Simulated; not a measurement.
# Ba2YReO6: a O atom hops into a vacancy

Aim: the barrier for O7 to jump 2.88 Å into the empty O site beside it, in one cell of Ba2YReO6 with one O atom removed. The band relaxes its own ends first.

Method: DFT PBE, plane waves, PAW, scalar-relativistic, no spin polarisation.

## Step 1: Starting point

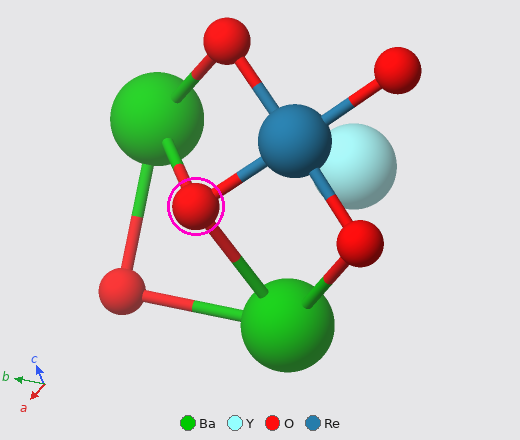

The starting structure, seen from a free direction (barium green, yttrium teal, oxygen red, rhenium blue). Each atom of the cell is drawn once, at one copy chosen for all pictures, so bonds across the cell's faces may be missing. Ringed: O7.

The empty site lies at (4.12, 6.21, -0.01) Å, and O7 starts at (4.16, 4.16, 2.00) Å. All atoms were shaken by about 0.02 Å to break the symmetry.

Structure file:

```cif
data_structure
_symmetry_space_group_name_H-M 'P 1'
_symmetry_Int_Tables_number 1
_cell_length_a 5.8447
_cell_length_b 5.8447
_cell_length_c 5.8447
_cell_angle_alpha 60.000
_cell_angle_beta 60.000
_cell_angle_gamma 60.000
_cell_volume 141.18
loop_
_atom_site_label
_atom_site_type_symbol
_atom_site_fract_x
_atom_site_fract_y
_atom_site_fract_z
_atom_site_occupancy
Ba1 Ba 0.24367 0.25472 0.24248 1
Ba2 Ba 0.75144 0.75380 0.74494 1
Y1 Y 0.50626 0.50189 0.48981 1
O1 O 0.76111 0.25478 0.23782 1
O2 O 0.25050 0.75260 0.74495 1
O3 O 0.74760 0.24856 0.74915 1
O4 O 0.24195 0.24283 0.76427 1
O5 O 0.75300 0.74503 0.25327 1
Re1 Re 0.00753 0.99658 0.00275 1
```

## Step 2: The band

crystal.atoms is the first end and neb.final_atoms the second, which differs in O7 alone.

File input.yaml:

```yaml
crystal:
  lattice:
    - [0.0, 4.132848, 4.132848]
    - [4.132848, 0.0, 4.132848]
    - [4.132848, 4.132848, 0.0]
  atoms:
    - { symbol: Ba, position: [0.24367173, 0.25471864, 0.24247692] }
    - { symbol: Ba, position: [0.75144413, 0.75380207, 0.74493869] }
    - { symbol: "Y", position: [0.50625918, 0.5018862, 0.48981007] }
    - { symbol: O, position: [0.76110947, 0.25478023, 0.23782048] }
    - { symbol: O, position: [0.2505012, 0.75260098, 0.74494837] }
    - { symbol: O, position: [0.74760478, 0.24856316, 0.7491503] }
    - { symbol: O, position: [0.24195432, 0.24283379, 0.76426921] }
    - { symbol: O, position: [0.75299583, 0.74503257, 0.25326568] }
    - { symbol: Re, position: [0.00752794, -0.0034153, 0.00274745] }
kpoints:
  mp_grid: { grid: [3, 3, 3] }
magnetization:
  spin_polarized: false
scf:
  occupations: { method: cold, width: 0.15 }
hamiltonian:
  pseudopotentials: { kind: paw }
  xc: pbe
basis:
  ecutwfc: 420
neb:
  images: 5
  relax_end_points: true
  climbing: true
  f_tol: 0.1
  max_iterations: 40
  order_check: false
  final_atoms:
    - { symbol: Ba, position: [0.24367173, 0.25471864, 0.24247692] }
    - { symbol: Ba, position: [0.75144413, 0.75380207, 0.74493869] }
    - { symbol: "Y", position: [0.50625918, 0.5018862, 0.48981007] }
    - { symbol: O, position: [0.76110947, 0.25478023, 0.23782048] }
    - { symbol: O, position: [0.2505012, 0.75260098, 0.74494837] }
    - { symbol: O, position: [0.74760478, 0.24856316, 0.7491503] }
    - { symbol: O, position: [0.25101148, -0.2542056, 1.25173571] }
    - { symbol: O, position: [0.75299583, 0.74503257, 0.25326568] }
    - { symbol: Re, position: [0.00752794, -0.0034153, 0.00274745] }
```

The run is started by

```bash
$ dft run input.yaml --threads 4 --pin off --max-ram 8192MiB --backend cpu --events-out ev --progress --plain --runs-dir out
```

The program printed, cut to the lines that bear on the results:

```text
Warning: neb: disabling space-group detection — the band's intermediate images generally break the endpoint symmetry, so no spatial operation reduces the k-mesh or symmetrises the density, except that a semilocal band can use its path's symmetry ahead of convergence; time reversal is [...]
Warning: RAYON_NUM_THREADS=4 ignored (pool sized by the plan → 4); use --threads N
[...]
Pseudopotentials: kind: paw
Pseudopotential: Ba, paw, valence charge 10, recommended cutoff 420 eV (normal), Ba.paw
Pseudopotential: Y, paw, valence charge 11, recommended cutoff 420 eV (normal), Y.paw
Pseudopotential: O, paw, valence charge 6, recommended cutoff 420 eV (normal), O.paw
Pseudopotential: Re, paw, valence charge 15, recommended cutoff 420 eV (normal), Re.paw
Functional definition: PBE
[...]
parallel-image band execution: 4 concurrent image workers
NEB image 0
Crystal: 9 atoms, lattice volume = 141.182 Å³
Basis set: ecut = 420 eV, 2733 PW (Γ), exchange–correlation on 80×80×80 points (8 copies of the dense FFT grid, shifted against one another)
Bands: 47, of which v1, the nominal top of the filled ones, is band 38 counted from 1 (37 counted from 0)
Symmetry: 1 space group operations
k-points: 14 of 27 (time reversal used)
[...]
SCF iter   1: F=—  HF=-29460.446658 eV  |F-HF|=—  |Δ(HF+E_count)|=         —  Δρ=7.99e-3  dr2=4.29e-2  ethr=1.77e-3  ⟨swp⟩=8.0  Hψ=2856  notcnv=0
[...]
NSCF: frozen V_eff on 14 k-points
NEB image 6
[...]
NSCF: frozen V_eff on 14 k-points
NEB end point (image 0): max|allowed force component| = 4.300e0 eV/Å (the criterion of neb.relax_end_points is 2.000e-2)
NEB end point (image 6): max|allowed force component| = 4.237e0 eV/Å (the criterion of neb.relax_end_points is 2.000e-2)
NEB image 0, for its relaxation
[...]
NEB image 0, for its relaxation
[...]
NEB image 0, for its relaxation
[...]
NEB image 0, for its relaxation
[...]
SCF iter   3: F=—  HF=-29461.333924 eV  |F-HF|=—  |Δ(HF+E_count)|=   1.64e-3  S|Δr|=    0.00e0  Δρ=1.15e-3  dr2=3.80e-3  ethr=1.93e-5  ⟨swp⟩=1.0  Hψ=639  notcnv=0  defer=14
```

## Step 3: The output, continued

Output, continued, cut to the lines that bear on the results:

```text
SCF iter   4: F=—  HF=-29461.333253 eV  |F-HF|=—  |Δ(HF+E_count)|=   6.71e-4  S|Δr|=    0.00e0  Δρ=4.17e-4  dr2=3.23e-4  ethr=5.00e-6  ⟨swp⟩=2.7  Hψ=1058  notcnv=0  defer=14
[...]
NEB image 0, for its relaxation
[...]
NEB image 0, for its relaxation
[...]
NEB image 0, for its relaxation
[...]
NEB image 0
[...]
NSCF: frozen V_eff on 14 k-points
NEB end point (image 0): relaxed in 50 SCF iterations, 0.903470 eV lower, largest move of an atom 0.136 Å; not tested for a saddle point
NEB image 6, for its relaxation
[...]
NEB image 6, for its relaxation
[...]
NEB image 6, for its relaxation
[...]
NEB image 6, for its relaxation
[...]
NEB image 6, for its relaxation
[...]
NEB image 6, for its relaxation
[...]
NEB image 6
[...]
SCF iter   1: F=—  HF=-29461.344718 eV  |F-HF|=—  |Δ(HF+E_count)|=         —  Δρ=5.10e-6  dr2=3.76e-8  ethr=4.93e-11  ⟨swp⟩=1.6  Hψ=2388  notcnv=0
[...]
```

## Step 4: The log goes on

The log, continued, cut to the lines that bear on the results:

```text
SCF iter   2: F=-29461.344671 eV  HF=-29461.344671 eV  |F-HF|=3.98e-9  |Δ(HF+E_count)|=   4.74e-5  S|Δr|=    0.00e0  Δρ=2.97e-6  dr2=1.79e-8  ethr=4.93e-11  ⟨swp⟩=5.0  Hψ=2319  notcnv=0
[...]
NSCF: frozen V_eff on 14 k-points
NEB end point (image 6): relaxed in 39 SCF iterations, 1.205032 eV lower, largest move of an atom 0.138 Å; not tested for a saddle point
NEB image 1
[...]
NEB image 2
[...]
NEB image 3
[...]
NEB image 4
[...]
NEB image 5
[...]
SCF iter   8: F=-29460.017413 eV  HF=-29460.017413 eV  |F-HF|=7.00e-9  |Δ(HF+E_count)|=   9.82e-8  S|Δr|=    0.00e0  Δρ=3.95e-6  dr2=2.94e-8  ethr=1.32e-10  ⟨swp⟩=5.4  Hψ=2347  notcnv=0
[...]
NEB iter   1: max|band force component| = 4.372e1 eV/Å  barrier→ = 10.7761 eV  barrier← = 10.7755 eV  Δτ_max = 0.1981 Å  (77 SCF iters)
[...]
      6    2.9560      0.000532                                 —
  climbing-image geometry (image 3):
  cell:  # Å, volume = 141.1817 Å³
    - [0.0, 4.132848, 4.132848]
    - [4.132848, 0.0, 4.132848]
    - [4.132848, 4.132848, 0.0]
  atoms:
    - { symbol: Ba, position: [0.24200315035445347, 0.26530108018783854, 0.26231664289470485] }
    - { symbol: Ba, position: [0.7741351882618176, 0.7344658768897648, 0.7314884234522392] }
    - { symbol: Y, position: [0.5112675148283362, 0.5002877557208413, 0.4971097465207984] }
    - { symbol: O, position: [0.7263418551894478, 0.24237931807676566, 0.2393079015294522] }
    - { symbol: O, position: [0.21110546426814714, 0.7581486572356623, 0.7549930205360089] }
    - { symbol: O, position: [0.741973542793275, 0.22726945223736195, 0.7706604521035829] }
    - { symbol: O, position: [0.3118331417044795, -0.0001567593110277654, 0.9965794202857816] }
    - { symbol: O, position: [0.7415187156461887, 0.774341817512431, 0.22354384031702834] }
    - { symbol: Re, position: [0.007418586953855293, 0.0002454464503616467, -0.002839027639596507] }
```

Wall time 4.3 min (4 threads of Arm Neoverse V1, shared host); peak memory 1 GiB.

## Step 5: The band, image by image

The 5 inner images lie between the fixed ends 0 and 6. Energy is taken from image 0, and the path length is the program's own coordinate along the band.

| image | path (Å) | energy (eV) | O7 x y z (Å) | band force (eV/Å) |
| --- | --- | --- | --- | --- |
| 0 | 0.000 | 0.0000 | 4.12 4.10 1.95 | - |
| 1 | 0.495 | 0.1589 | 4.12 4.56 1.82 | 0.089 |
| 2 | 0.990 | 0.5617 | 4.12 5.00 1.61 | 0.064 |
| 3* | 1.485 | 0.8036 | 4.12 5.41 1.29 | 0.040 |
| 4 | 1.975 | 0.5659 | 4.12 5.73 0.89 | 0.091 |
| 5 | 2.466 | 0.1642 | 4.12 5.94 0.45 | 0.057 |
| 6 | 2.956 | 0.0005 | 4.12 6.07 0.00 | - |

The star marks the climbing image.

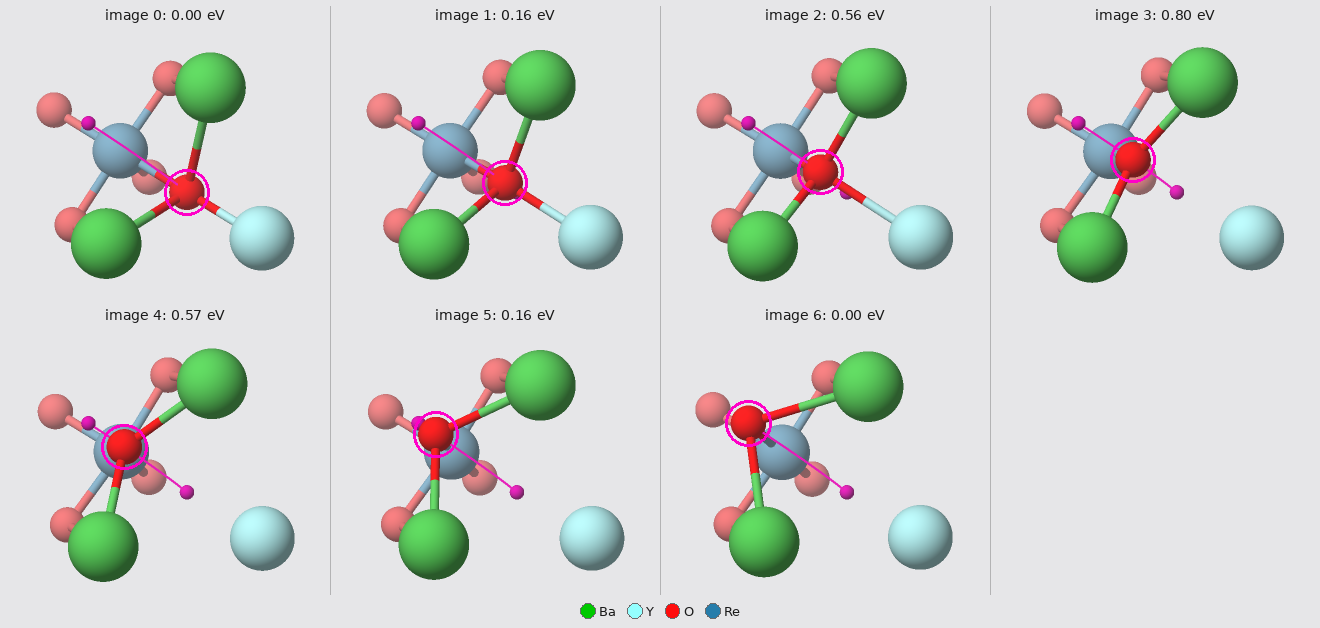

Snapshots along the band, viewed slightly off an axis. Ringed: O7. The magenta line is the track of the ringed atom over the whole band, with dots at its ends. Each atom of the cell is drawn once, at one copy chosen for all pictures, so bonds across the cell's faces may be missing; the others are paled. Sticks join atoms closer than a bonding distance in each image.

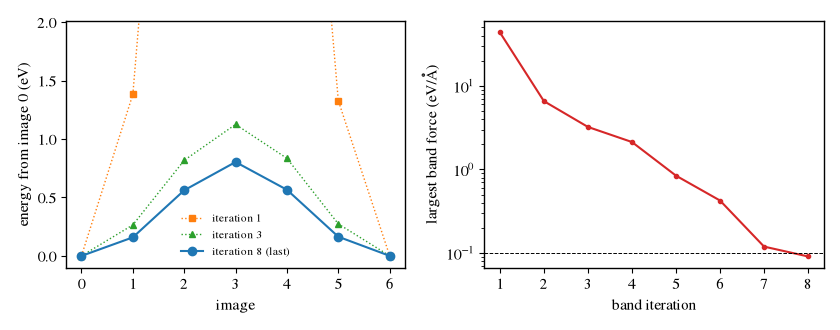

Left: energy of each image for early iterations and the last one (lines only join the points; early values far above the last band run off the scale). Right: the largest band force by iteration, with the threshold dashed.

The top of the band by iteration:

```csv
iteration,highest image above image 0 (eV),largest band force (eV/Å)
1,10.7761,43.723
2,1.8799,6.570
3,1.1254,3.226
4,0.8984,2.129
5,0.8122,0.843
6,0.8008,0.425
7,0.8061,0.119
8,0.8036,0.091
```

The band as a trajectory file:

```xyz
9
Lattice="0.000 4.133 4.133 4.133 0.000 4.133 4.133 4.133 0.000" Properties=species:S:1:pos:R:3 pbc="T T T" image=0 dE=0.0000
Ba    2.063    2.033    2.097
Ba    6.182    6.166    6.230
Y     4.123    4.110    4.157
O     1.938    4.117    4.158
O     6.309    4.112    4.153
O     4.130    6.273    4.030
O     4.120    4.099    1.949
O     4.126    4.151    6.327
Re   -0.010    0.038    0.020
9
Lattice="0.000 4.133 4.133 4.133 0.000 4.133 4.133 4.133 0.000" Properties=species:S:1:pos:R:3 pbc="T T T" image=1 dE=0.1589
Ba    2.106    2.068    2.080
Ba    6.141    6.203    6.214
Y     4.122    4.157    4.141
O     1.965    4.052    4.108
O     6.280    4.051    4.107
O     4.125    6.298    4.028
O     4.122    4.559    1.821
O     4.125    4.026    6.276
Re   -0.010    0.026    0.008
9
Lattice="0.000 4.133 4.133 4.133 0.000 4.133 4.133 4.133 0.000" Properties=species:S:1:pos:R:3 pbc="T T T" image=2 dE=0.5617
Ba    2.153    2.088    2.087
Ba    6.089    6.226    6.225
Y     4.123    4.175    4.157
O     1.985    3.997    4.034
O     6.261    3.998    4.036
O     4.124    6.285    4.028
O     4.119    5.005    1.607
O     4.125    3.984    6.253
Re   -0.010    0.025    0.021
9
Lattice="0.000 4.133 4.133 4.133 0.000 4.133 4.133 4.133 0.000" Properties=species:S:1:pos:R:3 pbc="T T T" image=3 dE=0.8036
Ba    2.181    2.084    2.097
Ba    6.059    6.223    6.235
Y     4.122    4.167    4.181
O     1.991    3.991    4.004
O     6.254    3.993    4.006
O     4.124    6.251    4.006
O     4.118    5.407    1.288
O     4.124    3.988    6.265
Re   -0.011    0.019    0.032
9
Lattice="0.000 4.133 4.133 4.133 0.000 4.133 4.133 4.133 0.000" Properties=species:S:1:pos:R:3 pbc="T T T" image=4 dE=0.5659
Ba    2.152    2.075    2.099
Ba    6.086    6.214    6.237
Y     4.121    4.144    4.188
O     1.984    4.024    4.010
O     6.259    4.026    4.012
O     4.124    6.240    4.002
O     4.117    5.725    0.890
O     4.123    4.009    6.300
Re   -0.011    0.008    0.038
9
Lattice="0.000 4.133 4.133 4.133 0.000 4.133 4.133 4.133 0.000" Properties=species:S:1:pos:R:3 pbc="T T T" image=5 dE=0.1642
Ba    2.104    2.068    2.081
Ba    6.135    6.204    6.218
Y     4.120    4.130    4.172
O     1.963    4.095    4.063
O     6.277    4.095    4.063
O     4.122    6.264    4.042
O     4.118    5.941    0.448
O     4.121    4.014    6.311
Re   -0.013   -0.003    0.041
9
Lattice="0.000 4.133 4.133 4.133 0.000 4.133 4.133 4.133 0.000" Properties=species:S:1:pos:R:3 pbc="T T T" image=6 dE=0.0005
Ba    2.053    2.062    2.049
Ba    6.185    6.195    6.181
Y     4.119    4.128    4.124
O     1.932    4.128    4.135
O     6.307    4.128    4.134
O     4.120    6.315    4.135
O     4.118    6.073    0.001
O     4.120    4.126    6.287
Re   -0.014   -0.005    0.057
```

## Step 6: Outcome

| quantity | value |
| --- | --- |
| relaxation of the ends | 0.903 eV lower, moves up to 0.14 Å; 1.205 eV lower, moves up to 0.14 Å |
| barrier forwards | 0.80 eV |
| barrier backwards | 0.80 eV |
| second end relative to first | +0.001 eV |
| highest image | 3 of 0 to 6, climbing |
| band iterations | 8 |

In words: The barrier from the first end is 0.80 eV, 31 times kT at 300 K, which at an assumed attempt frequency of 10^13 s⁻¹ means a rate near 10^0 s⁻¹. Both ends agree in energy to 1 meV. The input switches the test of curvatures off, so the top was not shown to be a first-order saddle. The cell of 9 atoms is small, so the barrier is not converged with size.
